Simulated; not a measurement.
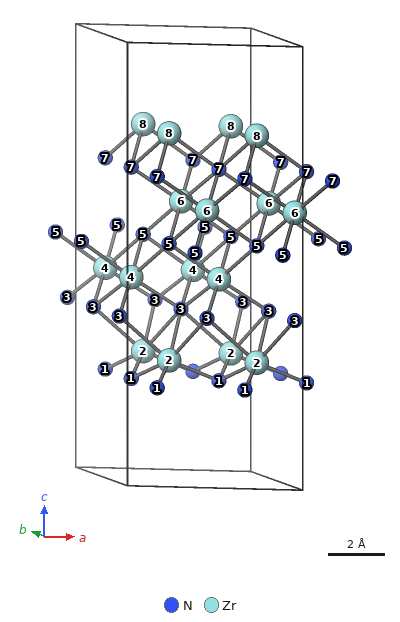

*The input geometry (ball-and-stick view of the 2 × 2 repeat of the cell, with the vacuum cut short, seen slightly off an axis; bonded neighbours outside the cell are drawn too; atoms are numbered from 1 in the order of the input). An atom can appear more than once, as a periodic image.*

Single-point calculation, with input and output: ZrN

- system: ZrN (slab, 8 atoms in the cell)
- method: DFT PBE+D3(BJ), scalar-relativistic, plane waves, PAW, no spin polarisation

The structure derives from an entry of the Crystallography Open Database. It belongs to a series of runs on one base structure; here: the substrate alone at its places in the stack. Figures and captions count atoms from 1; the log counts them from 0 in places.

Log
```
Engine: dft, aarch64-unknown-linux-gnu
Pseudopotentials: kind: paw
Pseudopotential: N, paw, valence charge 5, recommended cutoff 420 eV (normal), N.paw
Pseudopotential: Zr, paw, valence charge 12, recommended cutoff 420 eV (normal), Zr.paw
Functional definition: PBE
  parameter kappa = 0.804
  parameter beta = 0.06672455060314922
  exchange = pbe_x(kappa = kappa, mu = beta*pi^2/3)
  correlation = pbe_c(beta = beta)
Crystal: 8 atoms, lattice volume = 320.537 Å³
Basis set: ecut = 420 eV, 6395 PW (Γ), exchange–correlation on 48×48×480 points (8 copies of the dense FFT grid, shifted against one another)
Bands: 42, of which v1, the nominal top of the filled ones, is band 34 counted from 1 (33 counted from 0)
Symmetry: 2 space group operations
Space group: Cm (ITA 8), of the structure as read, at distance tolerance 6.8e-5 Å
k-points: 43 of 144 (time reversal used)
Non-local potential: N, projectors of the file, l = 0: 2, l = 1: 2, l = 2: 1
Non-local potential: Zr, projectors of the file, l = 0: 3, l = 1: 2, l = 2: 2, l = 3: 2
PAW form: soft (Blöchl's): semilocal exchange-correlation on the pseudo side does not see the compensation charge
PAW one-centre angular grid: N, 110 points (default); XC on 64 Gauss nodes
PAW one-centre angular grid: Zr, 590 points (default); XC on 64 Gauss nodes
Initial density: superposition of atomic densities (neutral atoms: chi_scale 0, normalization atom), corrected by the library's trained network
Initial wavefunctions: pseudopotential atomic-orbital guess
Functional: x = pbe(κ = 0.804, μ = 0.2195149727645171), c = pbe(β = 0.06672455060314922)
SCF iter   1: F=—  HF=-18284.651918 eV  |F-HF|=—  |Δ(HF+E_count)|=         —  Δρ=5.43e-3  dr2=2.65e0  ethr=1.77e-3  p=0.049 e·Å  D=2.79e-2 V/Å  ΔV_dip=-0.99 eV  dr2_dipole=7.30e-1  V_vac-E_F(+/−)=5.07/6.06 eV  ⟨swp⟩=6.9  Hψ=8541  notcnv=0
efield: sawtooth ramp at fractional position 0.8291 (placed from the atoms, in the widest stretch of the axis that holds none; the zero of the levels goes with the place), width 0.0400; the density the first Hamiltonian is built on has a dipole p = 0.049 e·Å; the dipole correction subtracts the counter field D = 2.79e-2 V/Å, which shifts the + side's vacuum level by -0.99 eV against the − side's; the planar-averaged density in the ramp window peaks in size at 5.0e-7 e/Å³
preconditioner: auto → LDOS  [metal: Δε(μ)=0.025 eV  Ē_g=8.313 eV  σ=0.100 eV  W_gap=0.14  n_scr=22 (ndim 8)  ℏωp=12.4 eV  f_vac=0.642  D(μ)=4.77/eV (n_scr^D=18)  β→1.0]
SCF iter   2: F=—  HF=-18284.602880 eV  |F-HF|=—  |Δ(HF+E_count)|=   4.90e-2  Δρ=3.35e-3  dr2=6.63e-2  ethr=1.77e-3  p=0.080 e·Å  D=4.54e-2 V/Å  ΔV_dip=-1.62 eV  dr2_dipole=3.73e-5  V_vac-E_F(+/−)=4.45/6.07 eV  ⟨swp⟩=2.3  Hψ=2413  notcnv=0  defer=46
SCF iter   3: F=—  HF=-18284.601147 eV  |F-HF|=—  |Δ(HF+E_count)|=   1.73e-3  Δρ=2.76e-3  dr2=3.98e-2  ethr=9.75e-5  p=0.082 e·Å  D=4.65e-2 V/Å  ΔV_dip=-1.66 eV  dr2_dipole=2.89e-3  V_vac-E_F(+/−)=4.42/6.08 eV  ⟨swp⟩=3.0  Hψ=2930  notcnv=0  defer=89
SCF iter   4: F=—  HF=-18284.594452 eV  |F-HF|=—  |Δ(HF+E_count)|=   6.70e-3  Δρ=4.67e-4  dr2=2.12e-3  ethr=5.85e-5  p=0.088 e·Å  D=4.96e-2 V/Å  ΔV_dip=-1.77 eV  dr2_dipole=5.32e-4  V_vac-E_F(+/−)=4.39/6.16 eV  ⟨swp⟩=2.0  Hψ=2306  notcnv=0  defer=89
SCF iter   5: F=—  HF=-18284.594321 eV  |F-HF|=—  |Δ(HF+E_count)|=   1.31e-4  Δρ=1.96e-4  dr2=2.45e-4  ethr=3.12e-6  p=0.088 e·Å  D=4.98e-2 V/Å  ΔV_dip=-1.77 eV  dr2_dipole=4.84e-5  V_vac-E_F(+/−)=4.36/6.13 eV  ⟨swp⟩=2.0  Hψ=2551  notcnv=0  defer=89
SCF iter   6: F=—  HF=-18284.594356 eV  |F-HF|=—  |Δ(HF+E_count)|=   3.55e-5  Δρ=7.48e-5  dr2=4.26e-5  ethr=3.60e-7  p=0.090 e·Å  D=5.07e-2 V/Å  ΔV_dip=-1.81 eV  dr2_dipole=3.93e-7  V_vac-E_F(+/−)=4.34/6.14 eV  ⟨swp⟩=2.1  Hψ=2693  notcnv=0  defer=89
SCF iter   7: F=—  HF=-18284.594264 eV  |F-HF|=—  |Δ(HF+E_count)|=   9.26e-5  Δρ=3.31e-5  dr2=8.91e-6  ethr=6.26e-8  p=0.090 e·Å  D=5.09e-2 V/Å  ΔV_dip=-1.81 eV  dr2_dipole=2.43e-7  V_vac-E_F(+/−)=4.32/6.14 eV  ⟨swp⟩=2.5  Hψ=2829  notcnv=0  defer=53
SCF iter   8: F=—  HF=-18284.594266 eV  |F-HF|=—  |Δ(HF+E_count)|=   2.12e-6  Δρ=1.16e-5  dr2=8.19e-7  ethr=1.31e-8  p=0.091 e·Å  D=5.12e-2 V/Å  ΔV_dip=-1.82 eV  dr2_dipole=1.07e-9  V_vac-E_F(+/−)=4.32/6.14 eV  ⟨swp⟩=2.3  Hψ=2708  notcnv=0  defer=53
SCF iter   9: F=—  HF=-18284.594266 eV  |F-HF|=—  |Δ(HF+E_count)|=   3.17e-7  Δρ=4.27e-6  dr2=1.23e-7  ethr=1.47e-10  p=0.091 e·Å  D=5.12e-2 V/Å  ΔV_dip=-1.82 eV  dr2_dipole=1.95e-9  V_vac-E_F(+/−)=4.32/6.14 eV  ⟨swp⟩=22.1  Hψ=17733  notcnv=0
SCF iter  10: F=-18284.594266 eV  HF=-18284.594266 eV  |F-HF|=6.22e-8  |Δ(HF+E_count)|=   6.86e-8  Δρ=1.29e-6  dr2=6.99e-9  ethr=1.47e-10  p=0.091 e·Å  D=5.13e-2 V/Å  ΔV_dip=-1.83 eV  dr2_dipole=4.81e-12  V_vac-E_F(+/−)=4.31/6.14 eV  ⟨swp⟩=10.8  Hψ=13227  notcnv=0
SCF 1 converged in 10 iterations: F = -18284.594266 eV  dr2 = 6.99e-9
  greatest PAW one-centre occupation: 0.996 electrons in one spin orbital (limit 2), on the Zr atom at site 7 (counted from 0), in its partial waves of l = 0
```

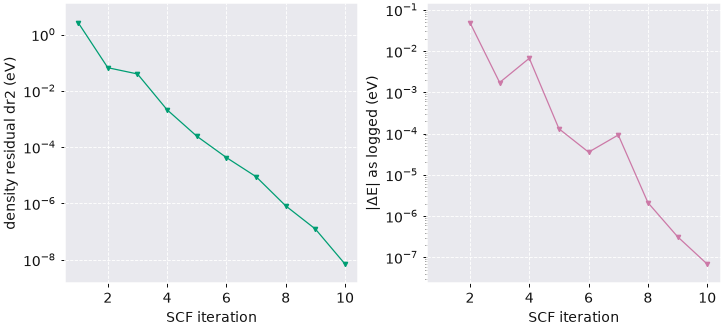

*Convergence of the self-consistent field: density residual dr2 and size of the energy change against the SCF iteration.*

The residual falls at every step.

```
WARN: The output density's exchange-correlation potential varies sharply where the density is thin. Do not read a vacuum level from v_tot or v_xc, or from such a field of the output density. On a cell that repeats whose density bears no net charge and no dipole along the vacuum's axis use v_es (v_loc + v_h of the components); under efield.dipole_correction with no amplitude use v_es + v_field, which holds any external_charges[].barrier, or the levels of the report's work_function block, which leave it out; under a non-zero efield.amplitude the vacuum is tilted and has no level; on a cell that repeats and bears such a dipole with no correction it is tilted too, and efield.dipole_correction with no amplitude gives each side of its ramp a level where efield: is served; in a cell that repeats whose density bears a net charge (total_charge, or a fill off its count) it is curved and has none; of a slab under crystal.periodic whose density bears no net charge use v_es, which has a level on each side, short of where the two are joined; of another it falls or rises all the way out and has none; of a slab beside external_charges read slab_vacuum_level instead, which it has where they leave it neutral. The grid or the basis barely resolves most such structure, and the values can differ between equally converged runs; as a rule a tighter scf.convergence.dr2_threshold does not remove it. Where the density itself ripples (under the LDA too) a higher basis.ecutwfc lessens it. The files hold the spikes' plane waves up to the density's cutoff. Files: v_tot_of_output_density and the like, and their columns of v_z.tsv (output.write_potential); v_xc_of_output_density and the like, and their columns of v_comp_z.tsv (output.write_potential_components). Measured: with its Gaussian average of σ = 0.25 Å subtracted twice, the exchange-correlation potential is over 0.1 eV at 17 of the grid points where the equally averaged density (valence and model cores) is under 1e-3 e/Å³, and 0.250 eV at the most among them, at an averaged density of 5.6e-7 e/Å³. The input density's (outcome.potential() and, of a run that writes arrays, v_tot and v_xc) is over 0.1 eV, so measured, at 31 points of its own thin density, 0.121 eV at the most. See output.write_potential in the manual, Limitations
SCF converged after 10 iterations
Free energy (F): -18284.594266 eV
Harris-Foulkes:  -18284.594266 eV  (|F-HF|=6.22e-8)
Internal energy: -18284.572903 eV  (E = F + TS)
E sigma→0 (E₀):  -18284.583584 eV
Entropy (-TS):   -0.021364 eV (-2.670 meV/atom)
Fermi energy:    1.571183 eV
Dipole field:    D = 0.051255 V/Å  (p = 0.090793 e·Å, saw-weighted, corrected)
Work function:   Φ+ = 4.3146 eV   Φ− = 6.1400 eV
Levels:          The Fermi level and band energies are counted from a zero that moves with the ramp; work functions are not
--- Per-component energies (eV) ---
  E_band       = -1163.189944
  E_kinetic    = 1867.936539
  E_local      = -138734.115404  (includes V_loc(G=0)·N_el)
  E_nonlocal   = 494.471579
  E_hartree    = 68340.934762
  E_xc         = -894.552318
  E_vxc        = -1079.312466  (∫ρ·V_xc dr)
  E_paw        = -12322.025039  (= ΣΔE_a)
  E_vpaw       = -393.669165  (= ΣTr[D̂ρ^β])
  E_aug_tail   = 0.000469  (compensation charges beyond the density's cutoff)
  E_efield     = 0.002327  (sawtooth field / dipole correction)
  E_vefield    = -0.364128  (∫n·V_field dr)
  E_ewald      = 62965.412997
  E_disp       = -2.638813  (pairwise vdW)
  E_smearing   = -0.021364  (= −TS)
  E_closure    = 0.000000  (closes the sum)
  Σ components = -18284.594266   (vs F -18284.594266, Δ=0.00e0)
--- Forces (eV/Å), atoms counted from 1 ---
  atom   1  N      0.00040528    -0.00023399     0.00001412
  atom   2  Zr    -0.00009272     0.00005353    -0.01210578
  atom   3  N     -0.00002803     0.00001618     0.02198646
  atom   4  Zr     0.00009835    -0.00005678    -0.02663074
  atom   5  N      0.00051747    -0.00029876    -0.24215458
  atom   6  Zr    -0.00009966     0.00005754     0.54829141
  atom   7  N      0.00001207    -0.00000697     0.42579466
  atom   8  Zr    -0.00081137     0.00046845    -0.71521554
  max |Σ_I F_I| component: 2.00e-5 eV/Å
--- Stress (GPa, compression-positive) ---
        1.016113       0.000365      -0.002512
        0.000365       1.016534       0.001450
       -0.002512       0.001450      -0.485394
  P = ⅓ Tr σ = 0.5158 GPa (5.158 kbar)
--- Band table (eV; the first three rows and the last of 43) ---
  k-point 0: bands = ["-48.0493", "-47.9382", "-47.6940", "-46.7698", "-26.6397", "-26.1865", "-25.7667", "-25.7666", "-25.7217", "-25.6776", "-25.6776", "-25.3215", "-25.3215", "-25.0231", "-24.5172", "-24.5172", "-14.4505", "-13.4847", "-12.7114", "-11.3190", "-5.5159", "-3.9759", "-3.8462", "-3.8459", "-2.8441", "-2.8438", "-2.2793", "-2.0423", "-2.0422", "-1.1058", "-0.8110", "-0.8109", "0.4963", "1.4094", "1.7297", "1.7299", "2.3768", "2.7947", "2.7950", "3.6593", "3.7892", "3.7898"]
  k-point 1: bands = ["-48.0419", "-47.9318", "-47.6883", "-46.7624", "-26.6154", "-26.1844", "-25.8372", "-25.7824", "-25.7554", "-25.6937", "-25.6888", "-25.3730", "-25.3324", "-25.0132", "-24.5919", "-24.5321", "-14.3445", "-13.4464", "-12.7403", "-11.2968", "-5.3944", "-4.1762", "-3.7902", "-3.5906", "-3.0759", "-2.8100", "-2.3510", "-2.0619", "-2.0184", "-1.3236", "-0.9050", "-0.7431", "0.4721", "1.2604", "1.7566", "1.8891", "2.3583", "2.8982", "2.9863", "3.5336", "3.7155", "3.8919"]
  k-point 2: bands = ["-48.0217", "-47.9143", "-47.6726", "-46.7423", "-26.5486", "-26.2013", "-26.0092", "-25.8791", "-25.8247", "-25.7196", "-25.6988", "-25.5075", "-25.3620", "-24.9945", "-24.7822", "-24.5725", "-14.0712", "-13.3821", "-12.8100", "-11.2161", "-5.0761", "-4.3028", "-3.6669", "-3.6145", "-3.2512", "-2.7579", "-2.6637", "-2.3155", "-1.9787", "-1.5014", "-0.9989", "-0.5893", "0.3542", "0.8629", "1.8342", "2.3442", "2.4302", "2.9240", "3.2709", "3.6565", "3.9346", "4.1171"]
  k-point 42: bands = ["-47.9373", "-47.8419", "-47.6081", "-46.6588", "-26.7719", "-26.6025", "-26.2265", "-26.0526", "-25.9890", "-25.8994", "-25.8477", "-25.7207", "-25.5569", "-25.4814", "-24.8391", "-24.7338", "-13.9867", "-13.1721", "-12.4658", "-10.7341", "-5.6775", "-4.3704", "-3.9356", "-3.8127", "-3.3702", "-3.1831", "-2.7587", "-2.4112", "-2.0156", "-1.7666", "-0.6103", "-0.2677", "0.2149", "1.2529", "1.9252", "3.1796", "3.9319", "4.7508", "4.8782", "5.0284", "5.1021", "5.5454"]
```

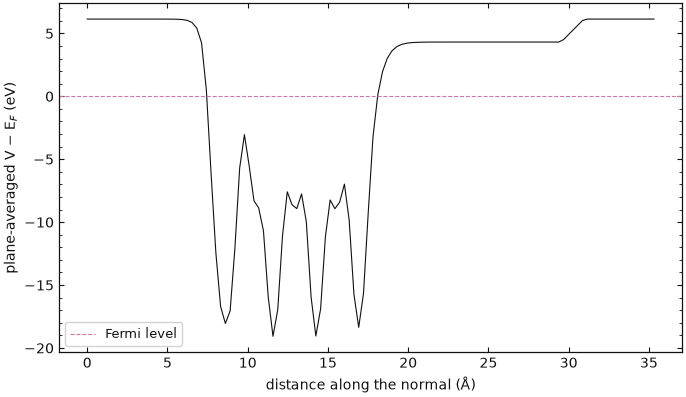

*Plane average of the electrostatic potential energy of an electron across the cell, from the Fermi level.*

The vacuum level lies 4.31 eV above the Fermi level on the upper side and 6.14 eV on the lower.

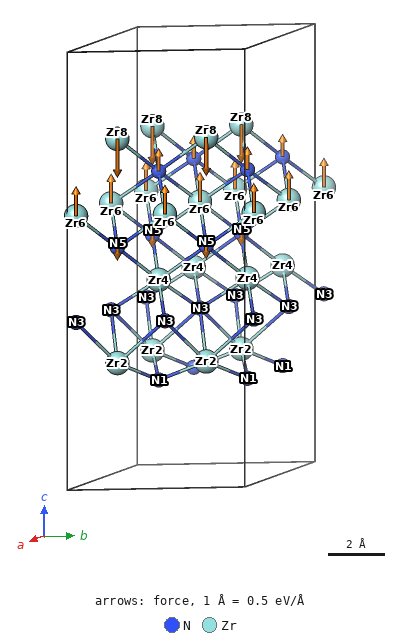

*Forces on the atoms as orange arrows (ball-and-stick view of the 2 × 2 repeat of the cell, with the vacuum cut short, seen slightly off an axis; atoms are numbered from 1 in the order of the input); the smallest are left out.*

The largest act on Zr8 (0.72 eV/Å); Zr6 (0.55 eV/Å); N7 (0.43 eV/Å); N5 (0.24 eV/Å). The geometry is not a stationary point of this energy.

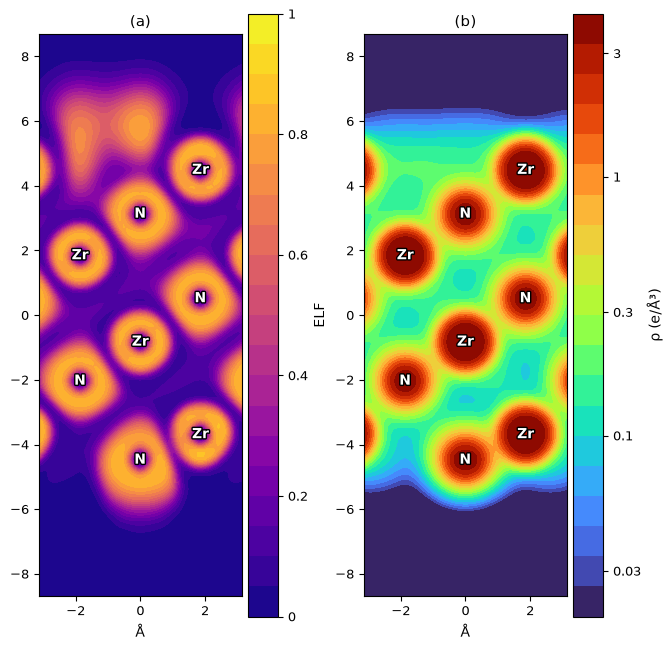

*(a) electron localisation function; (b) valence pseudo-density on the (110) plane of the calculation cell, a cut from vacuum to vacuum.*

Zr–N (2.02 Å): ρ at the midpoint is about 0.88 e/Å³; the ELF peaks at about 0.80 in the valence shell of N, 0.6 Å from its nucleus, and drops to about 0.30 between the two atoms (a polar contact without a shared pair, in a metal). Zr–N (2.22 Å): ρ at the midpoint is about 0.55 e/Å³; the ELF peaks at about 0.80 in the valence shell of N, 0.6 Å from its nucleus, and drops to about 0.20 between the two atoms (a polar contact without a shared pair, in a metal). Zr–N (2.26 Å): ρ is about 0.48 e/Å³ halfway; the ELF peaks at about 0.80 in the valence shell of N, 0.7 Å from its nucleus, and drops to about 0.15 between the two atoms (no shared pair; the contact is polar). Zr–N (2.30 Å): ρ is about 0.46 e/Å³ halfway; the ELF peaks at about 0.80 in the valence shell of N, 0.7 Å from its nucleus, and drops to about 0.15 between the two atoms; no shared pair; the contact is polar. The density dies away to nearly zero in the vacuum. The strong features right at Zr lie inside the PAW spheres (semicore, d or f shells) and say nothing about bonding. The fields are those of the smooth PAW valence density.

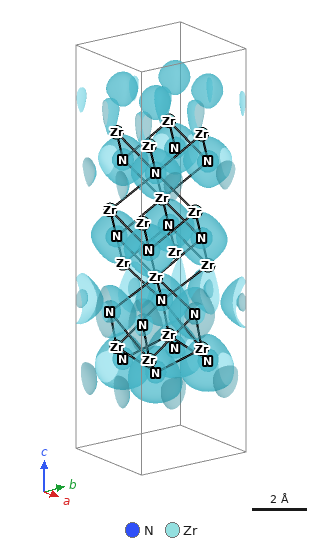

*Isosurface of the ELF at 0.65 (cyan), seen slightly off an axis. Core shells and regions of very low density are left out. Sticks mark near contacts.*

Along the contacts the grid gives the following. Zr–N (2.02 Å): the ELF peaks at about 0.80 in the valence shell of N, 0.6 Å from its nucleus, and drops to about 0.30 between the two atoms; a polar contact without a shared pair, in a metal. Zr–N (2.22 Å): the ELF peaks at about 0.80 in the valence shell of N, 0.6 Å from its nucleus, and drops to about 0.20 between the two atoms (no shared pair; the contact is polar).

This output came from the following input.

The input
```yaml
crystal:
  lattice:
    - [3.2237968834, 0.0, 0.0]
    - [-1.6118984417, 2.7918899976, 0.0]
    - [0.0, 0.0, 35.6132825499]
  atoms:
    - { symbol: "N", position: [0.2616263295, 0.7383736705, 0.2232934247] }
    - { symbol: Zr, position: [0.5949615454, 0.4050384546, 0.2454466968] }
    - { symbol: "N", position: [-0.0716747984, 0.0716747984, 0.2919045593] }
    - { symbol: Zr, position: [0.2616644689, 0.7383355311, 0.3257984633] }
    - { symbol: "N", position: [0.595011851, 0.404988149, 0.3635210589] }
    - { symbol: Zr, position: [-0.071633621, 0.071633621, 0.4008276053] }
    - { symbol: "N", position: [0.2617219019, 0.7382780981, 0.4369285272] }
    - { symbol: Zr, position: [0.5951079234, 0.4048920766, 0.4749591994] }
basis:
  ecutwfc: 420
kpoints:
  mp_grid: { grid: [12, 12, 1] }
hamiltonian:
  xc: pbe
  dispersion: d3bj
scf:
  occupations: { method: gaussian, width: 0.1 }
output:
  forces: true
  stress: true
  eigenvalues: true
  write_density: true
  write_potential: true
  elf: true
  volumetric_format: npy
efield:
  axis: 3
  dipole_correction: true
  ramp_width: 0.04
```

Run as:
```bash
dft run input.yaml --threads 4 --pin off --max-ram 10240MiB --backend cpu --events-out ev --progress --plain --runs-dir out
```

Results in brief

```json
{"quantity": "outcome", "value": "converged"}
{"quantity": "electrons treated", "value": "68"}
{"quantity": "free energy", "value": "−18284.5943 eV"}
{"quantity": "work function, top face", "value": "4.31 eV"}
{"quantity": "work function, bottom face", "value": "6.14 eV"}
{"quantity": "Fermi energy", "value": "1.571 eV"}
{"quantity": "gap on the k-point mesh", "value": "none (metallic)"}
{"quantity": "work function (upper face)", "value": "4.31 eV"}
{"quantity": "largest force (length of the vector)", "value": "0.715 eV/Å"}
{"quantity": "hardware", "value": "4 threads of Arm Neoverse V2, 24 GiB of memory available, shared host"}
{"quantity": "wall time", "value": "19 s (CPU time 73 s)"}
{"quantity": "peak memory", "value": "0.88 GiB"}
```

Warnings of the run: the exchange-correlation potential is rough where the density is thin.
